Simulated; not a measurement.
# Si₂P+ (quintet): correlated methods under varied settings

Aim: run Si₂P+ (quintet) at one geometry under a spread of methods and options, and see what each costs and gives.

Program: an electronic-structure code, Gaussian basis. Level of theory: the settings change from run to run. These are calculated values, not measurements.

25 further runs of the same task are left out: 2 for a known fault of the program, 11 that didn't finish, 12 set aside as unsound or not needed.

## (1) The geometry

The geometry is a PBE0/def2-TZVP stationary point (not a proven minimum) of the parent state, kept for this charge and spin.

3 atoms, charge 1, spin multiplicity 5.

Atoms are counted from 1 here; the program's logs count them from 0.

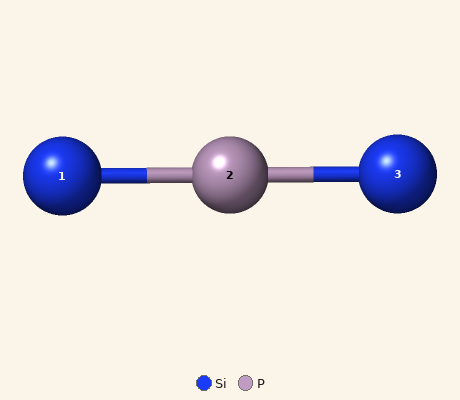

The geometry (silicon blue, phosphorus pink); atoms are numbered from 1 in the order of the file.

## (2) HF/cc-pVDZ

Input file in.yaml:

```yaml
crystal:
  periodic: [false, false, false]
  atoms:
    - {symbol: Si, position_ang: [0.000000, 0.000000, 2.159500]}
    - {symbol: P, position_ang: [0.000000, 0.000000, 0.000000]}
    - {symbol: Si, position_ang: [0.000000, 0.000000, -2.159500]}
basis:
  gaussian: {orbitals: cc-pVDZ}
total_charge: 1
magnetization: {spin_polarized: false, initial_magnetization: 4}
hamiltonian: {xc: hf}
output: {orbitals: {seedname: orbitals}}
```

Started as:

```bash
$ dft run in.yaml --threads 1 --pin off --events-out ev --progress --plain --max-ram 2393MiB
```

Output:

```text
Functional definition: HF
  name "HF"
  cite "Fock, Z. Phys. 61, 126 (1930) doi:10.1007/BF01340294"
  parent pbe
  exchange = exact_x
  correlation = 0
562 factors; integrals over basis functions are off by at most 7.8e-4 eV
mean field evaluation 1: about -24982.4887 eV, gradient 9.7e0 eV
mean field evaluation 2: about -24982.8401 eV, gradient 9.6e0 eV
mean field evaluation 4: about -24983.4654 eV, gradient 9.7e-1 eV
mean field evaluation 8: about -24983.4780 eV, gradient 2.5e-1 eV
mean field evaluation 16: about -24983.4789 eV, gradient 1.7e-3 eV
mean field evaluation 32: about -24983.5469 eV, gradient 6.7e-1 eV
mean field evaluation 64: about -24984.3936 eV, gradient 1.1e-1 eV
mean field evaluation 96: about -24984.3182 eV, gradient 7.4e-1 eV
mean field evaluation 128: about -24982.2955 eV, gradient 7.7e0 eV
mean field evaluation 160: about -24981.5271 eV, gradient 6.7e-1 eV
mean field evaluation 192: about -24983.1718 eV, gradient 7.4e-2 eV
mean field evaluation 224: about -24983.1713 eV, gradient 7.6e-2 eV
mean field evaluation 256: about -24971.5468 eV, gradient 1.7e1 eV
mean field evaluation 288: about -24981.7326 eV, gradient 1.3e0 eV
mean field evaluation 320: about -24983.2552 eV, gradient 6.4e0 eV
mean field -24984.39475152 eV, -918.1595720874 hartree, gradient 2.0e-5 eV, S^2 6.000000; 14 other end points of the search recorded, 0 dependent functions left out
reference -24984.39475152 eV, -918.1595720874 hartree; 23, 19 occupied and 31, 35 virtual orbitals, 562 factors
Total energy: -24984.39475152 eV, -918.1595720874 hartree
```

Run time: 3.1 s. Hardware: 1 thread of Arm Neoverse V2, shared host.

## (3) MRCISD+Q(relaxed)(8,8)/6-31G

in.yaml: that of step 2 with these lines changed.

```diff
@@ -7,6 +7,5 @@
 basis:
-  gaussian: {orbitals: cc-pVDZ}
+  gaussian: {orbitals: 6-31G}
 total_charge: 1
 magnetization: {spin_polarized: false, initial_magnetization: 4}
-hamiltonian: {xc: hf}
-output: {orbitals: {seedname: orbitals}}
+correlation: {method: fic_mrcisd_q_relaxed, electrons: valence, active_space: {window: {electrons: 8, orbitals: 8}}}
```

Same command.

Output (excerpt; [...] marks lines left out):

```text
Functional definition: HF
  name "HF"
  cite "Fock, Z. Phys. 61, 126 (1930) doi:10.1007/BF01340294"
  parent pbe
[...]
420 factors; integrals over basis functions are off by at most 1.1e-4 eV
[...]
mean field -24981.35757720 eV, -918.0479579896 hartree, gradient 1.4e-6 eV, S^2 6.000000; 21 other end points of the search recorded, 0 dependent functions left out
reference -24980.99810488 eV, -918.0347476258 hartree; 23, 19 occupied and 16, 20 virtual orbitals, 420 factors
state -24982.92551940 eV, -918.1055788029 hartree
contracted CI cycle   1: correlation 0.00000000 eV, 0.0000000000 hartree, residual 8.96e0 eV
contracted CI cycle   2: correlation -2.21598510 eV, -0.0814359504 hartree, residual 1.95e0 eV
contracted CI cycle   3: correlation -2.35477312 eV, -0.0865363161 hartree, residual 8.30e-1 eV
contracted CI cycle   4: correlation -2.37475047 eV, -0.0872704702 hartree, residual 4.30e-1 eV
contracted CI cycle   5: correlation -2.38071550 eV, -0.0874896808 hartree, residual 2.20e-1 eV
contracted CI cycle   6: correlation -2.38232064 eV, -0.0875486687 hartree, residual 1.02e-1 eV
contracted CI cycle   7: correlation -2.38275200 eV, -0.0875645211 hartree, residual 4.48e-2 eV
contracted CI cycle   8: correlation -2.38283135 eV, -0.0875674371 hartree, residual 1.94e-2 eV
contracted CI cycle   9: correlation -2.38284551 eV, -0.0875679573 hartree, residual 9.04e-3 eV
contracted CI cycle  10: correlation -2.38284815 eV, -0.0875680545 hartree, residual 4.33e-3 eV
contracted CI cycle  11: correlation -2.38284874 eV, -0.0875680759 hartree, residual 2.06e-3 eV
contracted CI cycle  12: correlation -2.38284885 eV, -0.0875680802 hartree, residual 9.69e-4 eV
state -24982.92551940 eV, -918.1055788029 hartree; corrected -24985.51380648 eV, -918.2006965985 hartree
Total energy: -24985.51380648 eV, -918.2006965985 hartree
```

Run time: 5.5 s. Hardware: 1 thread of Arm Neoverse V2, shared host.

From the report: 96 determinants; active occupations 1.89, 1.81, 1.15, 0.99, 0.96, 0.89, 0.16, 0.15.

## (4) CCSD on ROHF/cc-pVDZ

Input file in.yaml:

```yaml
crystal:
  periodic: [false, false, false]
  atoms:
    - {symbol: Si, position_ang: [0.000000, 0.000000, 2.159500]}
    - {symbol: P, position_ang: [0.000000, 0.000000, 0.000000]}
    - {symbol: Si, position_ang: [0.000000, 0.000000, -2.159500]}
basis:
  gaussian: {orbitals: cc-pVDZ}
total_charge: 1
magnetization: {spin_polarized: false, initial_magnetization: 4}
hamiltonian: {pseudopotentials: {relativity: none}}
correlation: {method: ccsd, electrons: valence}
accuracy: high
scf: {omitted_lower_state_checks: [cluster_reference]}
```

Same command.

Output (excerpt; [...] marks lines left out):

```text
Functional definition: HF
  name "HF"
  cite "Fock, Z. Phys. 61, 126 (1930) doi:10.1007/BF01340294"
  parent pbe
[...]
1069 factors; integrals over basis functions are off by at most 3.4e-9 eV
[...]
mean field -24984.39483552 eV, -918.1595751743 hartree, gradient 1.8e-8 eV, S^2 6.000000; 23 other end points of the search recorded, 0 dependent functions left out
15 core orbitals not correlated: weight in the atoms' cores, before any rotation towards them, 1.000 or more for the frozen orbitals, at most 0.000 for the correlated occupied ones
reference -24984.39483552 eV, -918.1595751743 hartree; 8, 4 occupied and 31, 35 virtual orbitals, 1069 factors
second order -5.29939356 eV of doubles, -0.17947744 eV of singles
cycle   1  -6.34931963 eV  change   -8.6e-1 eV  update   1.1e-1
[...]
cycle  30  -6.85684428 eV  change  -2.4e-10 eV  update  9.4e-10
WARN: in the space of 10 natural orbitals, full CI finds another state of this spin 0.269 eV below this run's state, or below the method's energy where it doesn't find this run's state
Total energy: -24991.25167981 eV, -918.4115595541 hartree
Checks for a lower state left out: cluster_reference
```

Run time: 9.5 s. Hardware: 1 thread of Arm Neoverse V2, shared host.

From the report: correlation -6.8568 eV; T1 0.064; largest double amplitude 0.17. The report marks this result as in doubt.

## (5) MRCISD+Q(10,8)/6-31G

Input file in.yaml:

```yaml
crystal:
  periodic: [false, false, false]
  atoms:
    - {symbol: Si, position_ang: [0.000000, 0.000000, 2.159500]}
    - {symbol: P, position_ang: [0.000000, 0.000000, 0.000000]}
    - {symbol: Si, position_ang: [0.000000, 0.000000, -2.159500]}
basis:
  gaussian: {orbitals: 6-31G}
total_charge: 1
magnetization: {spin_polarized: false, initial_magnetization: 4}
correlation: {method: fic_mrcisd_q, electrons: outside_noble_gas, active_space: {window: {electrons: 10, orbitals: 8}}}
```

Launched as before.

Output:

```text
Functional definition: HF
  name "HF"
  cite "Fock, Z. Phys. 61, 126 (1930) doi:10.1007/BF01340294"
  parent pbe
  exchange = exact_x
  correlation = 0
420 factors; integrals over basis functions are off by at most 1.1e-4 eV
mean field evaluation 1: about -24979.9880 eV, gradient 7.0e0 eV
mean field evaluation 2: about -24979.9952 eV, gradient 7.0e0 eV
mean field evaluation 4: about -24980.3713 eV, gradient 6.5e-1 eV
mean field evaluation 8: about -24980.3816 eV, gradient 3.6e-2 eV
mean field evaluation 16: about -24980.3817 eV, gradient 3.0e-4 eV
mean field evaluation 32: about -24980.3715 eV, gradient 1.1e-2 eV
mean field evaluation 64: about -24980.5773 eV, gradient 2.9e-4 eV
mean field evaluation 96: about -24980.5773 eV, gradient 2.1e-6 eV
mean field evaluation 128: about -24981.1363 eV, gradient 2.7e0 eV
mean field evaluation 160: about -24980.8578 eV, gradient 6.3e-2 eV
mean field evaluation 192: about -24981.2239 eV, gradient 2.8e0 eV
mean field evaluation 224: about -24981.3561 eV, gradient 1.3e-1 eV
mean field evaluation 256: about -24980.2700 eV, gradient 4.2e0 eV
mean field -24981.35757720 eV, -918.0479579896 hartree, gradient 1.4e-6 eV, S^2 6.000000; 21 other end points of the search recorded, 0 dependent functions left out
reference -24980.99810488 eV, -918.0347476258 hartree; 23, 19 occupied and 16, 20 virtual orbitals, 420 factors
state -24982.27574582 eV, -918.0817000643 hartree
contracted CI cycle   1: correlation 0.00000000 eV, 0.0000000000 hartree, residual 9.21e0 eV
contracted CI cycle   2: correlation -2.41930762 eV, -0.0889079152 hartree, residual 2.19e0 eV
contracted CI cycle   3: correlation -2.60284856 eV, -0.0956529203 hartree, residual 7.16e-1 eV
contracted CI cycle   4: correlation -2.62644698 eV, -0.0965201462 hartree, residual 3.10e-1 eV
contracted CI cycle   5: correlation -2.63125836 eV, -0.0966969612 hartree, residual 1.54e-1 eV
contracted CI cycle   6: correlation -2.63234586 eV, -0.0967369259 hartree, residual 7.10e-2 eV
contracted CI cycle   7: correlation -2.63255109 eV, -0.0967444682 hartree, residual 2.81e-2 eV
contracted CI cycle   8: correlation -2.63257825 eV, -0.0967454664 hartree, residual 9.88e-3 eV
contracted CI cycle   9: correlation -2.63258149 eV, -0.0967455853 hartree, residual 3.27e-3 eV
contracted CI cycle  10: correlation -2.63258185 eV, -0.0967455987 hartree, residual 1.02e-3 eV
contracted CI cycle  11: correlation -2.63258189 eV, -0.0967456000 hartree, residual 3.23e-4 eV
state -24982.27574582 eV, -918.0817000643 hartree; corrected -24985.24032646 eV, -918.1906463933 hartree
state -24981.73491208 eV, -918.0618247908 hartree
contracted CI cycle   1: correlation 0.00000000 eV, 0.0000000000 hartree, residual 8.57e0 eV
contracted CI cycle   2: correlation -2.15106648 eV, -0.0790502350 hartree, residual 2.30e0 eV
contracted CI cycle   3: correlation -2.35979509 eV, -0.0867208700 hartree, residual 8.92e-1 eV
contracted CI cycle   4: correlation -2.39273571 eV, -0.0879314157 hartree, residual 4.32e-1 eV
contracted CI cycle   5: correlation -2.40218792 eV, -0.0882787776 hartree, residual 2.99e-1 eV
contracted CI cycle   6: correlation -2.40756100 eV, -0.0884762350 hartree, residual 2.46e-1 eV
contracted CI cycle   7: correlation -2.41048473 eV, -0.0885836798 hartree, residual 1.55e-1 eV
contracted CI cycle   8: correlation -2.41131684 eV, -0.0886142596 hartree, residual 6.95e-2 eV
contracted CI cycle   9: correlation -2.41147320 eV, -0.0886200054 hartree, residual 2.89e-2 eV
contracted CI cycle  10: correlation -2.41149839 eV, -0.0886209311 hartree, residual 1.14e-2 eV
contracted CI cycle  11: correlation -2.41150222 eV, -0.0886210719 hartree, residual 4.59e-3 eV
contracted CI cycle  12: correlation -2.41150289 eV, -0.0886210966 hartree, residual 2.04e-3 eV
contracted CI cycle  13: correlation -2.41150303 eV, -0.0886211018 hartree, residual 9.38e-4 eV
state -24981.73491208 eV, -918.0618247908 hartree; corrected -24984.46001207 eV, -918.1619703682 hartree
state -24982.27574582 eV, -918.0817000643 hartree; corrected -24985.24032646 eV, -918.1906463933 hartree
state -24981.74999634 eV, -918.0623791273 hartree
contracted CI cycle   1: correlation 0.00000000 eV, 0.0000000000 hartree, residual 8.66e0 eV
contracted CI cycle   2: correlation -2.14058907 eV, -0.0786651973 hartree, residual 2.26e0 eV
contracted CI cycle   3: correlation -2.33234308 eV, -0.0857120272 hartree, residual 8.54e-1 eV
contracted CI cycle   4: correlation -2.36052766 eV, -0.0867477916 hartree, residual 3.57e-1 eV
contracted CI cycle   5: correlation -2.36621411 eV, -0.0869567645 hartree, residual 1.68e-1 eV
contracted CI cycle   6: correlation -2.36756367 eV, -0.0870063602 hartree, residual 9.14e-2 eV
contracted CI cycle   7: correlation -2.36792716 eV, -0.0870197182 hartree, residual 4.86e-2 eV
contracted CI cycle   8: correlation -2.36801504 eV, -0.0870229476 hartree, residual 2.18e-2 eV
contracted CI cycle   9: correlation -2.36803155 eV, -0.0870235543 hartree, residual 8.79e-3 eV
contracted CI cycle  10: correlation -2.36803437 eV, -0.0870236581 hartree, residual 3.58e-3 eV
contracted CI cycle  11: correlation -2.36803483 eV, -0.0870236751 hartree, residual 1.52e-3 eV
contracted CI cycle  12: correlation -2.36803493 eV, -0.0870236786 hartree, residual 7.52e-4 eV
contracted CI cycle  13: correlation -2.36803495 eV, -0.0870236794 hartree, residual 3.24e-4 eV
state -24981.74999634 eV, -918.0623791273 hartree; corrected -24984.37578021 eV, -918.1588749046 hartree
state -24982.27574582 eV, -918.0817000643 hartree; corrected -24985.24032646 eV, -918.1906463933 hartree
2 active orbitals were swapped for others, from the solution at -24981.73490319 eV, -918.0618244642 hartree to that at -24981.74998193 eV, -918.0623785976 hartree; typed "places" are swapped only where nearly empty or full, and so, without "given_window_search", are "orbital_numbers", "shells" and a window whose orbitals a file names under [Active]
the orbitals are reached from a further start. From the first start the search ends at -24981.74998193 eV, -918.0623785976 hartree
Total energy: -24985.24032646 eV, -918.1906463933 hartree
```

Wall time 13 s (1 thread of Arm Neoverse V2, shared host).

From the report: 218 determinants; active occupations 1.99, 1.95, 1.87, 1.04, 1.02, 0.98, 0.97, 0.17.

## (6) BCCD(T) on UHF/cc-pVDZ

Input file in.yaml:

```yaml
crystal:
  periodic: [false, false, false]
  atoms:
    - {symbol: Si, position_ang: [0.000000, 0.000000, 2.159500]}
    - {symbol: P, position_ang: [0.000000, 0.000000, 0.000000]}
    - {symbol: Si, position_ang: [0.000000, 0.000000, -2.159500]}
basis:
  gaussian: {orbitals: cc-pVDZ}
total_charge: 1
magnetization: {spin_polarized: true, initial_magnetization: 4}
correlation: {method: bccd_t, electrons: valence}
output: {forces: true}
```

The command is unchanged.

Output (excerpt; [...] marks lines left out):

```text
Functional definition: HF
  name "HF"
  cite "Fock, Z. Phys. 61, 126 (1930) doi:10.1007/BF01340294"
  parent pbe
[...]
562 factors; integrals over basis functions are off by at most 7.8e-4 eV
[...]
mean field -24984.78007255 eV, -918.1737323742 hartree, gradient 4.5e-6 eV, S^2 6.080347; 30 other end points of the search recorded, 0 dependent functions left out
determinant -24984.78007255 eV, -918.1737323742 hartree, with singles and doubles -24991.23389512 eV, -918.4109059790 hartree
determinant -24984.54119684 eV, -918.1649538534 hartree, with singles and doubles -24991.22115939 eV, -918.4104379494 hartree
determinant -24984.47599872 eV, -918.1625578669 hartree, with singles and doubles -24991.28544167 eV, -918.4128002796 hartree
determinant -24984.15173888 eV, -918.1506415375 hartree, with singles and doubles -24990.27652043 eV, -918.3757231081 hartree
[...]
15 core orbitals not correlated: weight in the atoms' cores, before any rotation towards them, 1.000 or more for the frozen orbitals, at most 0.000 for the correlated occupied ones
reference -24984.05626115 eV, -918.1471327956 hartree; 8, 4 occupied and 31, 35 virtual orbitals, 562 factors
second order -6.23592673 eV of doubles, -0.00000000 eV of singles
cycle   1  -7.21457274 eV  change    7.5e-2 eV  update   2.8e-2
[...]
cycle  13  -7.23188069 eV  change   -6.9e-8 eV  update   1.2e-6
perturbative correction -0.61635341 eV, -0.0226505702 hartree
[...]
Total energy: -24991.90449525 eV, -918.4355500791 hartree
Atom 0 at     0.000000     0.000000     2.159500 Å, force     0.000000    -0.000000     0.627375 eV/Å
Atom 1 at     0.000000     0.000000     0.000000 Å, force    -0.000000     0.000000    -0.000000 eV/Å
Atom 2 at     0.000000     0.000000    -2.159500 Å, force    -0.000000     0.000000    -0.627374 eV/Å
Dipole moment:    -0.000000    -0.000000     0.000000 e Å
```

Run time: 26 s. Hardware: 1 thread of Arm Neoverse V2, shared host.

From the report: ⟨S²⟩ of the determinant 6.267 (pure quintet: 6.00); correlation -7.8482 eV; largest double amplitude 0.15.

## (7) All runs side by side

 † marks a result that the program doubts.

```
                       level         correlated  functions  energy (eV)   time
                  HF/cc-pVDZ                            54  -24984.3948  3.1 s
MRCISD+Q(relaxed)(8,8)/6-31G            valence         39  -24985.5138  5.5 s
      CCSD on ROHF/cc-pVDZ †            valence         54  -24991.2517  9.5 s
        MRCISD+Q(10,8)/6-31G  outside noble gas         39  -24985.2403   13 s
      BCCD(T) on UHF/cc-pVDZ            valence         54  -24991.9045   26 s
```

## (8) Summary of results

| quantity | value |
| --- | --- |
| runs | 5 |
| quickest | HF/cc-pVDZ, 3.1 s |
| slowest | BCCD(T) on UHF/cc-pVDZ, 26 s |

**Reading.** Total energies in different bases, with other cores or another treatment of relativity can't be set against each other. BCCD(T) on UHF/cc-pVDZ took 8 times as long as HF/cc-pVDZ; the jobs differ in more than the method.
